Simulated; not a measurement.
System: BiOBr (P4/nmm).

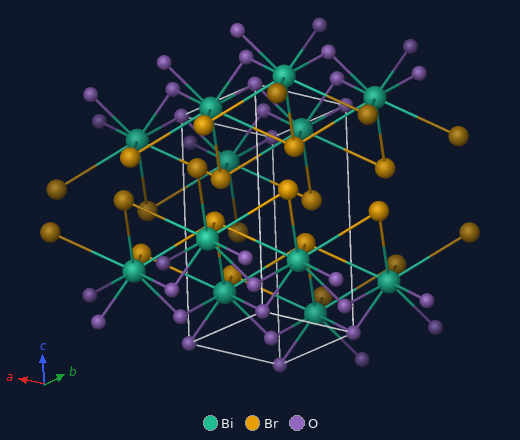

The structure (bismuth teal, bromine orange, oxygen purple). 2×2×1 cells are drawn. Some periodic images of atoms are drawn too.

The database entry behind the starting cell differs from later determinations by our own check (0.1 to 0.3 % short, probably kX units), so it need not match the best structure at ambient conditions.

```xyz
6
Lattice="3.9160 0.0000 0.0000 0.0000 3.9160 0.0000 0.0000 0.0000 8.0770" Properties=species:S:1:pos:R:3 pbc="T T T"
Bi    0.0000    1.9580    1.2439
Bi    1.9580    0.0000    6.8331
Br    0.0000    1.9580    5.2743
Br    1.9580    0.0000    2.8027
O     0.0000    0.0000    0.0000
O     1.9580    1.9580    0.0000
```

The cell and positions come from the Crystallography Open Database and are kept as given unless a step says otherwise. Spin-orbit coupling is left out unless a run names it. PAW set soft_2, made with PBE.

Gaps computed with an electronic-structure code without a self-energy: LDA 2.04 eV, LDA+SOC 1.70 eV and PBE0 3.71 eV.

Q: What gap should G0W0 on LDA give (4×4×2 mesh, 1111 empty bands, screening to 250 eV, default PAW files)?

About 3.17 eV: on its mesh the run moves the gap from 2.16 eV by +1.13 eV, and the mesh misses the edges by 0.12 eV. Among the scalar-relativistic levels given, PBE0 is nearest (+0.54 eV). Spin-orbit coupling is not in that value; its −0.34 eV at the LDA level would bring it to about 2.82 eV. Bands and cutoff are finite, so the gap is not at the basis limit. The miss can reach some tenths of an eV and take either sign; the mesh is an error of its own. The 4×4×2 mesh is coarse for this cell (its supercell is 16 Å along the shortest edge). The RPA ε∞ on it, from the LDA start, is 5.56 and 7.52; such meshes misread the long-range screening, most where the gap is narrow. Where an edge is built on 6p states of lead, bismuth or thallium, scalar-relativistic gaps usually stand too wide, by a few tenths to over one eV. The many-body steps are scalar-relativistic: spin-orbit coupling is not in them.

Measured cost of this study's runs, whether or not they are used above (BiBrO, 6 atoms, cutoff 420 eV), all on 1 × NVIDIA H100 80GB HBM3 (shared by up to 3 runs) with 3 threads of AMD EPYC 7R13 (Zen 3), shared host:

| run | level | k-mesh | empty bands | screening cutoff | frequencies | wall time |
| --- | --- | --- | --- | --- | --- | --- |
| SCF and bands | LDA | 6×6×4 | – | – | – | 2.9 s |
| G0W0 | LDA | 4×4×2 | 1111 | 250 eV | contour deformation | 57 s |
| SCF and bands | LDA, spin-orbit | 6×6×4 | – | – | – | 5.2 s |
| SCF and bands | PBE0 | 4×4×2 | – | – | – | 34 s |

[Paths, hosts, dates, memory and timing lines, banners, echoed tables and standing remarks are left out of the program output.]

[Logs are printed without paths, hosts, clocks, repeated set-up lines and the standing remarks that a program may print on its own settings, such as how far it seeks lower states.]

[Runs of the session that timed out or met a known fault of the program may be left out.]

[Cells called generated may have been cut or substituted from an entry of the Crystallography Open Database or the Materials Project.]

[Hosts, paths, dates, database ids (printed as entryN), source tags and the programs' standing remarks are cut or masked in the printed files.]
